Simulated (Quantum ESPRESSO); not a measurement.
# XANES of ZnCu at the Zn K edge

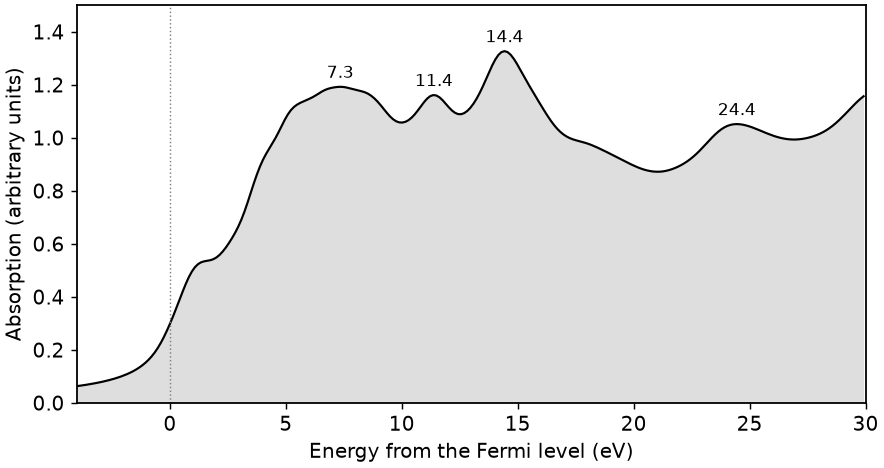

ZnCu in the cubic space group Pm3̄m, with a = 2.945 Å. The nearest neighbours of the Zn atom in question are eight Cu at 2.55 Å and six Zn at 2.94 Å. Quantum ESPRESSO's XSpectra gave the spectrum, with PBE and dipole transitions into the empty bands. One of the 16 atoms of the repeated cell carries a core hole, and the excited electron sits in the lowest empty state. The lines are broadened by a Lorentzian of 0.83 eV half width that widens to 1.75 eV at 25 eV.

The curve peaks 14.4 eV above the Fermi level; further maxima stand at 7.3 eV, 11.4 eV and 24.4 eV (90 %, 88 % and 79 % of its height). Only 5.9 Å part a hole from its images, so a larger cell could change the shape somewhat.

Values given without a source come from calculations.

Wall times of the underlying runs (PBE, ZnCu, cutoff 62 Ry), all on 4 MPI ranks of Intel Xeon Platinum 8259CL at 2.50GHz (Skylake/Cascade Lake), shared host:

| program | run | atoms | k-mesh | core hole | wall time |
| --- | --- | --- | --- | --- | --- |
| Quantum ESPRESSO's pw.x | SCF | 2 | 9×9×9 | – | 6.9 s |
| Quantum ESPRESSO's pw.x | SCF | 16 | 5×5×5 | XCH | 2.5 min |
| Quantum ESPRESSO's xspectra.x | absorption spectrum | 16 | 4×4×4 | XCH | 3.6 min |

Each time is that of one step. Some steps read the files of earlier runs, which need not all be listed here.

[This study's Quantum ESPRESSO runs used version 7.5.]
